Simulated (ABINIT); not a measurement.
# A GW run on Ga2O3 (C2/m) in ABINIT, with inputs changed

A base run on Ga2O3 (C2/m), then changed inputs.

Method: LDA and many-body steps on it, plane waves, in ABINIT 10.8.3.

### Step 1. The starting structure

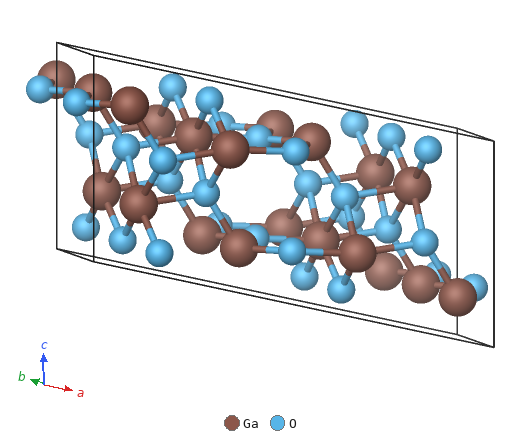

The starting structure, seen slightly off an axis (gallium brown, oxygen blue). 1×2×1 cells are drawn. This picture shows the conventional cell, with its axes. Some periodic images of atoms are drawn too.

The cell and positions come from the Crystallography Open Database and are kept as given unless a step says otherwise.

### Step 2. Screening, 4×4×2 mesh, 109 bands, screening to 87.1 eV

This step: ABINIT 10.8.3; RPA screening on LDA, plane waves, norm-conserving pseudopotentials.

The RPA dielectric matrix is built and inverted for each q.

run.abi reads:

```
acell 3*1.0 Angstrom
rprim 
  6.107000000000 -1.518550000000 0.000000000000
  6.107000000000 1.518550000000 0.000000000000
  -1.385988895900 0.000000000000 5.630008738000
ntypat 2
znucl 31 8
natom 10
typat 1 1 1 1 2 2 2 2 2 2
xred 
  0.090500000000 0.090500000000 0.794600000000
  0.909500000000 0.909500000000 0.205400000000
  0.658660000000 0.658660000000 0.314020000000
  0.341340000000 0.341340000000 0.685980000000
  0.164500000000 0.164500000000 0.109800000000
  0.835500000000 0.835500000000 0.890200000000
  0.173300000000 0.173300000000 0.563200000000
  0.826700000000 0.826700000000 0.436800000000
  0.495900000000 0.495900000000 0.256600000000
  0.504100000000 0.504100000000 0.743400000000
pp_dirpath "pseudos"
pseudos "Ga.upf, O.upf"
ecut 45
ngkpt 4 4 2
nshiftk 1
shiftk 0 0 0
kptopt 1
chksymbreak 0
istwfk *1
occopt 1
irdwfk 1
optdriver 3
nband 109
ecuteps 3.2
inclvkb 2
awtr 1
symchi 1
indata_prefix "in"
outdata_prefix "out"
tmpdata_prefix "tmp"
```

The run is started by

```console
$ OMP_NUM_THREADS=1 mpirun -n 16 abinit run.abi > log
```

The program printed:

```text
.Version 10.8.3 of ABINIT. v10.8.2 released Aug 2026.

 Symmetries : space group C2/m (# 12); Bravais mC (1-face-center monocl.)
[... echo of the input left out ...]
== DATASET  1 ==================================================================
-   mpi_nproc: 16, omp_nthreads: 1 (-1 if OMP is not activated)

--- !DatasetInfo
iteration_state: {dtset: 1, }
dimensions: {natom: 10, nkpt: 14, mband: 109, nsppol: 1, nspinor: 1, nspden: 1, mpw: 10196, }
cutoff_energies: {ecut:  45.0, pawecutdg:  -1.0, }
electrons: {nelect:   1.20000000E+02, charge:   0.00000000E+00, occopt:   1.00000000E+00, tsmear:   1.00000000E-02, }

 SCREENING: Calculation of the susceptibility and dielectric matrices

 Based on a program developped by R.W. Godby, V. Olevano, G. Onida, and L. Reining.
 Incorporated in ABINIT by V. Olevano, G.-M. Rignanese, and M. Torrent.
.Using double precision arithmetic ; gwpc =  8

[... cell and pseudopotentials left out ...]
--------------------------------------------------------------------------------

 ==== K-mesh for the wavefunctions ====
 Number of points in the irreducible wedge :    14
[... list of points left out ...]
 Together with  4 symmetry operations and time-reversal symmetry
 yields    32 points in the full Brillouin Zone.

 ==== Q-mesh for the screening function ====
 Number of points in the irreducible wedge :    14
[... list of points left out ...]
 Together with  4 symmetry operations and time-reversal symmetry
 yields    32 points in the full Brillouin Zone.

 setmesh: FFT mesh size selected  =    45x   45x   45
          total number of points  =        91125

 vcoul_init : cutoff-mode = AUXILIARY_FUNCTION
 q-points for optical limit:   1
     1)      0.000010    0.000020    0.000030

- screening: taking advantage of time-reversal symmetry
- Maximum band index for partially occupied states nbvw = 60
- Remaining bands to be divided among processors   nbcw = 49
- Number of bands treated by each node ~3

 Number of electrons calculated from density =  120.0000; Expected =  120.0000
 average of density, n =  0.170290
 r_s =    1.1192
 omega_plasma =   39.8061 [eV]

 calculating chi0 at frequencies [eV] :
  1    0.000000E+00    0.000000E+00
  2    0.000000E+00    3.980612E+01

--------------------------------------------------------------------------------
  q-point number  1        q = ( 0.000000, 0.000000, 0.000000) [r.l.u.]
--------------------------------------------------------------------------------
[... chi0 elements left out ...]
 For q-point:  0.000010 0.000020 0.000030
  dielectric constant =   4.2751
  dielectric constant without local fields =   4.4136

  Average fulfillment of the sum rule on Im[epsilon] for q-point    1 :     19.57  [%]
[... wings left out ...]
  q-point number  2        q = ( 0.250000, 0.000000, 0.000000) [r.l.u.]
--------------------------------------------------------------------------------
[... chi0 elements left out ...]
  Average fulfillment of the sum rule on Im[epsilon] for q-point    2 :     22.82  [%]

 [... 12 further q-points ...]
```

Wall time 3.4 min (16 MPI ranks of Arm Neoverse V1, shared host); peak memory 24 GiB; 53 min of CPU time.

This step gave:

| Quantity | Value |
| --- | --- |
| ε∞ with local fields, on this mesh, along the program's q direction | 4.275 |
| the same without local fields | 4.414 |
| plasma frequency | 39.81 eV |
| plane waves in the screening matrix | 193 |

Local fields lower ε∞ by 3 %. On a Γ-centred mesh this coarse the value itself is usually too large, while a short band sum pulls it down.

### Step 3. Base

The self-energy is evaluated for the states that the input lists, and the levels follow from it, in one-shot runs by the linearised quasiparticle equation.

This step: G0W0 on LDA, plane waves, norm-conserving pseudopotentials.

Edit run.abi of step 2 so:

```diff
@@ -31,8 +31,17 @@
 irdwfk 1
-optdriver 3
+optdriver 4
 nband 109
+gwcalctyp 0
+ecutsigx 45
+symsigma 1
+nkptgw 2
+kptgw 
+  0.5000000000 0.5000000000 0.5000000000
+  0.0000000000 0.0000000000 0.0000000000
+bdgw 
+  59 62
+  59 62
 ecuteps 3.2
-inclvkb 2
-awtr 1
-symchi 1
+irdscr 1
+ppmodel 1
 indata_prefix "in"
```

The program printed:

```text
.Version 10.8.3 of ABINIT. v10.8.2 released Aug 2026.

 Symmetries : space group C2/m (# 12); Bravais mC (1-face-center monocl.)
[... echo of the input left out ...]
== DATASET  1 ==================================================================
-   mpi_nproc: 16, omp_nthreads: 1 (-1 if OMP is not activated)

--- !DatasetInfo
iteration_state: {dtset: 1, }
dimensions: {natom: 10, nkpt: 14, mband: 109, nsppol: 1, nspinor: 1, nspden: 1, mpw: 10196, }
cutoff_energies: {ecut:  45.0, pawecutdg:  -1.0, }
electrons: {nelect:   1.20000000E+02, charge:   0.00000000E+00, occopt:   1.00000000E+00, tsmear:   1.00000000E-02, }

 SIGMA: Calculation of the GW corrections

 Based on a program developped by R.W. Godby, V. Olevano, G. Onida, and L. Reining.
 Incorporated in ABINIT by V. Olevano, G.-M. Rignanese, and M. Torrent.
.Using double precision arithmetic ; gwpc =  8

[... cell and pseudopotentials left out ...]
--------------------------------------------------------------------------------

 ==== K-mesh for the wavefunctions ====
 Number of points in the irreducible wedge :    14
[... list of points left out ...]
 Together with  4 symmetry operations and time-reversal symmetry
 yields    32 points in the full Brillouin Zone.

 ==== Q-mesh for screening function ====
 Number of points in the irreducible wedge :    14
[... list of points left out ...]
 Together with  4 symmetry operations and time-reversal symmetry
 yields    32 points in the full Brillouin Zone.

 vcoul_init : cutoff-mode = AUXILIARY_FUNCTION
 q-points for optical limit:   1
     1)      0.000010    0.000020    0.000030
 setmesh: FFT mesh size selected  =    72x   72x   72
          total number of points  =       373248

 Number of electrons calculated from density =  120.0000; Expected =  120.0000
 average of density, n =  0.170290
 r_s =    1.1192
 omega_plasma =   39.8061 [eV]

 === KS Band Gaps ===
  >>>> For spin  1
   Minimum direct gap =   2.3649 [eV], located at k-point      :   0.0000  0.0000  0.0000
   Fundamental gap    =   2.3461 [eV], Top of valence bands at :   0.5000  0.5000  0.5000
                                       Bottom of conduction at :   0.0000  0.0000  0.0000
 SIGMA fundamental parameters:
 PLASMON POLE MODEL  1
 number of plane-waves for SigmaX                10161
 number of plane-waves for SigmaC and W            193
 number of plane-waves for wavefunctions         10161
 number of bands                                   109
 number of independent spin polarizations            1
 number of spinorial components                      1
 number of k-points in IBZ                          14
 number of q-points in IBZ                          14
 number of symmetry operations                       4
 number of k-points in BZ                           32
 number of q-points in BZ                           32
 number of frequencies for dSigma/dE                 9
 frequency step for dSigma/dE [eV]                0.25
 number of omega for Sigma on real axis              0
 max omega for Sigma on real axis  [eV]           0.00
 zcut for avoiding poles [eV]                     0.10

 EPSILON^-1 parameters (SCR file):
 dimension of the eps^-1 matrix on file            193
 dimension of the eps^-1 matrix used               193
 number of plane-waves for wavefunctions         10161
 number of bands                                   109
 number of q-points in IBZ                          14
 number of frequencies                               2
 number of real frequencies                          1
 number of imag frequencies                          1

 matrix elements of self-energy operator (all in [eV])

 Perturbative Calculation

--- !SelfEnergy_ee
iteration_state: {dtset: 1, }
kpoint     : [   0.500,    0.500,    0.500, ]
spin       : 1
KS_gap     :    5.093
QP_gap     :    7.651
Delta_QP_KS:    2.557
data: !SigmaeeData |
     Band     E0 <VxcDFT>   SigX SigC(E0)      Z dSigC/dE  Sig(E)    E-E0       E
       59   4.150 -20.339 -26.371   5.321   0.789  -0.268 -20.900  -0.561   3.590
       60   4.755 -20.162 -26.340   5.485   0.787  -0.270 -20.708  -0.546   4.209
       61   9.848 -17.306 -12.048  -2.834   0.830  -0.205 -15.294   2.012  11.860
       62   9.967 -16.652 -11.337  -2.954   0.829  -0.207 -14.696   1.956  11.923

--- !SelfEnergy_ee
iteration_state: {dtset: 1, }
kpoint     : [   0.000,    0.000,    0.000, ]
spin       : 1
KS_gap     :    2.365
QP_gap     :    4.488
Delta_QP_KS:    2.123
data: !SigmaeeData |
     Band     E0 <VxcDFT>   SigX SigC(E0)      Z dSigC/dE  Sig(E)    E-E0       E
       59   4.465 -20.362 -26.216   5.201   0.790  -0.266 -20.877  -0.516   3.950
       60   4.736 -20.693 -26.865   5.466   0.788  -0.268 -21.249  -0.556   4.180
       61   7.101 -15.723 -11.112  -2.750   0.842  -0.188 -14.155   1.567   8.668
       62  10.307 -16.357 -10.605  -3.192   0.833  -0.200 -14.224   2.133  12.440

== END DATASET(S) ==============================================================
================================================================================

 -outvars: echo values of variables after computation  --------
           etotal      0.0000000000E+00
            nband         109
             nkpt          14
          spgroup          12
 [... the other variables as echoed above ...]

 Calculation completed.
```

The job ended after 10 s (16 MPI ranks; peak memory 9.1 GiB).

This step gave:

| Property | Result |
| --- | --- |
| G0W0 gap on the points computed | 4.459 eV |
| starting gap on the mesh | 2.346 eV |
| k of the valence top | 0.5, 0.5, 0.5 |
| k of the conduction bottom | 0, 0, 0 |
| Z at the valence top | 0.787 |
| Z at the conduction bottom | 0.842 |
| least direct G0W0 gap on the computed points | 4.488 eV |

The gap on the mesh goes from 2.35 eV to 4.46 eV, a correction of +2.11 eV.

### Step 4. Scissors in G

Edit run.abi of step 3 so:

```diff
@@ -46,2 +46,3 @@
 ppmodel 1
+mbpt_sciss 1.0 eV
 indata_prefix "in"
```

The program printed:

```text
.Version 10.8.3 of ABINIT. v10.8.2 released Aug 2026.

 Symmetries : space group C2/m (# 12); Bravais mC (1-face-center monocl.)
[... echo of the input left out ...]
== DATASET  1 ==================================================================
-   mpi_nproc: 16, omp_nthreads: 1 (-1 if OMP is not activated)

--- !DatasetInfo
iteration_state: {dtset: 1, }
dimensions: {natom: 10, nkpt: 14, mband: 109, nsppol: 1, nspinor: 1, nspden: 1, mpw: 10196, }
cutoff_energies: {ecut:  45.0, pawecutdg:  -1.0, }
electrons: {nelect:   1.20000000E+02, charge:   0.00000000E+00, occopt:   1.00000000E+00, tsmear:   1.00000000E-02, }

 SIGMA: Calculation of the GW corrections

 Based on a program developped by R.W. Godby, V. Olevano, G. Onida, and L. Reining.
 Incorporated in ABINIT by V. Olevano, G.-M. Rignanese, and M. Torrent.
.Using double precision arithmetic ; gwpc =  8

[... cell and pseudopotentials left out ...]
--------------------------------------------------------------------------------

 ==== K-mesh for the wavefunctions ====
 Number of points in the irreducible wedge :    14
[... list of points left out ...]
 Together with  4 symmetry operations and time-reversal symmetry
 yields    32 points in the full Brillouin Zone.

 ==== Q-mesh for screening function ====
 Number of points in the irreducible wedge :    14
[... list of points left out ...]
 Together with  4 symmetry operations and time-reversal symmetry
 yields    32 points in the full Brillouin Zone.

 vcoul_init : cutoff-mode = AUXILIARY_FUNCTION
 q-points for optical limit:   1
     1)      0.000010    0.000020    0.000030
 setmesh: FFT mesh size selected  =    72x   72x   72
          total number of points  =       373248

 Number of electrons calculated from density =  120.0000; Expected =  120.0000
[...]
max omega for Sigma on real axis  [eV]           0.00
 zcut for avoiding poles [eV]                     0.10
 scissor energy [eV]                              1.00

 EPSILON^-1 parameters (SCR file):
 dimension of the eps^-1 matrix on file            193
 dimension of the eps^-1 matrix used               193
 number of plane-waves for wavefunctions         10161
 number of bands                                   109
 number of q-points in IBZ                          14
 number of frequencies                               2
 number of real frequencies                          1
 number of imag frequencies                          1

 matrix elements of self-energy operator (all in [eV])

 Perturbative Calculation

--- !SelfEnergy_ee
iteration_state: {dtset: 1, }
kpoint     : [   0.500,    0.500,    0.500, ]
spin       : 1
KS_gap     :    5.093
QP_gap     :    7.768
Delta_QP_KS:    2.675
data: !SigmaeeData |
     Band     E0 <VxcDFT>   SigX SigC(E0)      Z dSigC/dE  Sig(E)    E-E0       E
       59   4.150 -20.339 -26.371   5.348   0.790  -0.266 -20.879  -0.540   3.610
       60   4.755 -20.162 -26.340   5.510   0.788  -0.269 -20.688  -0.526   4.229
       61   9.848 -17.306 -12.048  -2.876   0.832  -0.202 -15.157   2.149  11.997
[...]
--- !SelfEnergy_ee
iteration_state: {dtset: 1, }
kpoint     : [   0.000,    0.000,    0.000, ]
spin       : 1
KS_gap     :    2.365
QP_gap     :    4.595
Delta_QP_KS:    2.230
data: !SigmaeeData |
     Band     E0 <VxcDFT>   SigX SigC(E0)      Z dSigC/dE  Sig(E)    E-E0       E
[...]
61   7.101 -15.723 -11.112  -2.789   0.844  -0.185 -14.029   1.693   8.794
       62  10.307 -16.357 -10.605  -3.226   0.834  -0.199 -14.083   2.274  12.581

== END DATASET(S) ==============================================================
================================================================================

 -outvars: echo values of variables after computation  --------
           etotal      0.0000000000E+00
            nband         109
             nkpt          14
          spgroup          12
 [... the other variables as echoed above ...]

 Calculation completed.
```

Elapsed: 10 s, on 16 MPI ranks; peak memory 9.1 GiB.

This step gave:

```
G0W0 gap on the points computed              : 4.565 eV
starting gap on the mesh                     : 2.346 eV
k of the valence top                         : 0.5, 0.5, 0.5
k of the conduction bottom                   : 0, 0, 0
Z at the valence top                         : 0.788
Z at the conduction bottom                   : 0.844
least direct G0W0 gap on the computed points : 4.594 eV
```

### Step 5. Fewer bands in the self-energy

Edit run.abi of step 4 so:

```diff
@@ -32,3 +32,3 @@
 optdriver 4
-nband 109
+nband 70
 gwcalctyp 0
@@ -46,3 +46,2 @@
 ppmodel 1
-mbpt_sciss 1.0 eV
 indata_prefix "in"
```

The program printed:

```text
.Version 10.8.3 of ABINIT. v10.8.2 released Aug 2026.

 Symmetries : space group C2/m (# 12); Bravais mC (1-face-center monocl.)
[... echo of the input left out ...]
== DATASET  1 ==================================================================
-   mpi_nproc: 16, omp_nthreads: 1 (-1 if OMP is not activated)

--- !DatasetInfo
iteration_state: {dtset: 1, }
dimensions: {natom: 10, nkpt: 14, mband: 70, nsppol: 1, nspinor: 1, nspden: 1, mpw: 10196, }
cutoff_energies: {ecut:  45.0, pawecutdg:  -1.0, }
electrons: {nelect:   1.20000000E+02, charge:   0.00000000E+00, occopt:   1.00000000E+00, tsmear:   1.00000000E-02, }

 SIGMA: Calculation of the GW corrections

 Based on a program developped by R.W. Godby, V. Olevano, G. Onida, and L. Reining.
 Incorporated in ABINIT by V. Olevano, G.-M. Rignanese, and M. Torrent.
.Using double precision arithmetic ; gwpc =  8

[... cell and pseudopotentials left out ...]
--------------------------------------------------------------------------------

 ==== K-mesh for the wavefunctions ====
 Number of points in the irreducible wedge :    14
[... list of points left out ...]
 Together with  4 symmetry operations and time-reversal symmetry
 yields    32 points in the full Brillouin Zone.

 ==== Q-mesh for screening function ====
 Number of points in the irreducible wedge :    14
[... list of points left out ...]
 Together with  4 symmetry operations and time-reversal symmetry
 yields    32 points in the full Brillouin Zone.

 vcoul_init : cutoff-mode = AUXILIARY_FUNCTION
 q-points for optical limit:   1
     1)      0.000010    0.000020    0.000030
 setmesh: FFT mesh size selected  =    72x   72x   72
          total number of points  =       373248

 Number of electrons calculated from density =  120.0000; Expected =  120.0000
[...]
number of omega for Sigma on real axis              0
 max omega for Sigma on real axis  [eV]           0.00
 zcut for avoiding poles [eV]                     0.10

 EPSILON^-1 parameters (SCR file):
 dimension of the eps^-1 matrix on file            193
 dimension of the eps^-1 matrix used               193
 number of plane-waves for wavefunctions         10161
 number of bands                                   109
 number of q-points in IBZ                          14
 number of frequencies                               2
 number of real frequencies                          1
 number of imag frequencies                          1

 matrix elements of self-energy operator (all in [eV])

 Perturbative Calculation

--- !SelfEnergy_ee
iteration_state: {dtset: 1, }
kpoint     : [   0.500,    0.500,    0.500, ]
spin       : 1
KS_gap     :    5.093
QP_gap     :    8.011
Delta_QP_KS:    2.918
data: !SigmaeeData |
     Band     E0 <VxcDFT>   SigX SigC(E0)      Z dSigC/dE  Sig(E)    E-E0       E
       59   4.150 -20.339 -26.371   5.941   0.797  -0.254 -20.412  -0.073   4.078
       60   4.755 -20.162 -26.340   6.091   0.796  -0.257 -20.231  -0.069   4.686
       61   9.848 -17.306 -12.048  -1.895   0.847  -0.180 -14.457   2.849  12.697
[...]
--- !SelfEnergy_ee
iteration_state: {dtset: 1, }
kpoint     : [   0.000,    0.000,    0.000, ]
spin       : 1
KS_gap     :    2.365
QP_gap     :    4.627
Delta_QP_KS:    2.263
data: !SigmaeeData |
     Band     E0 <VxcDFT>   SigX SigC(E0)      Z dSigC/dE  Sig(E)    E-E0       E
[...]
61   7.101 -15.723 -11.112  -2.039   0.854  -0.171 -13.526   2.197   9.298
       62  10.307 -16.357 -10.605  -2.219   0.851  -0.175 -13.350   3.007  13.313

== END DATASET(S) ==============================================================
================================================================================

 -outvars: echo values of variables after computation  --------
           etotal      0.0000000000E+00
            nband          70
             nkpt          14
          spgroup          12
 [... the other variables as echoed above ...]

 Calculation completed.
```

Wall time 9.4 s (16 MPI ranks); peak memory 9 GiB.

Numbers from this step:

```
G0W0 gap on the points computed              : 4.612 eV
starting gap on the mesh                     : 2.346 eV
k of the valence top                         : 0.5, 0.5, 0.5
k of the conduction bottom                   : 0, 0, 0
Z at the valence top                         : 0.796
Z at the conduction bottom                   : 0.854
least direct G0W0 gap on the computed points : 4.628 eV
```

(Part 1 of 3 ends here.)

[Paths, hosts, dates, memory and timing lines, banners, echoed tables and standing remarks are left out of the program output.]

[Logs are printed without paths, hosts, clocks, repeated set-up lines and the standing remarks that a program may print on its own settings, such as how far it seeks lower states.]

[Runs of the session that timed out or met a known fault of the program may be left out.]

[Hosts, paths, dates, database ids (printed as entryN), source tags and the programs' standing remarks are cut or masked in the printed files.]

[G0W0 gaps are taken among the corrected bands and points alone; a level outside them can change the order at an edge.]

[Where the unnamed code stands beside ABINIT at settings called matched, ABINIT's density can come from a denser mesh and the files from another edition; pairs whose starting gaps differed by over 0.03 eV were left out, so agreement reads better than it is.]
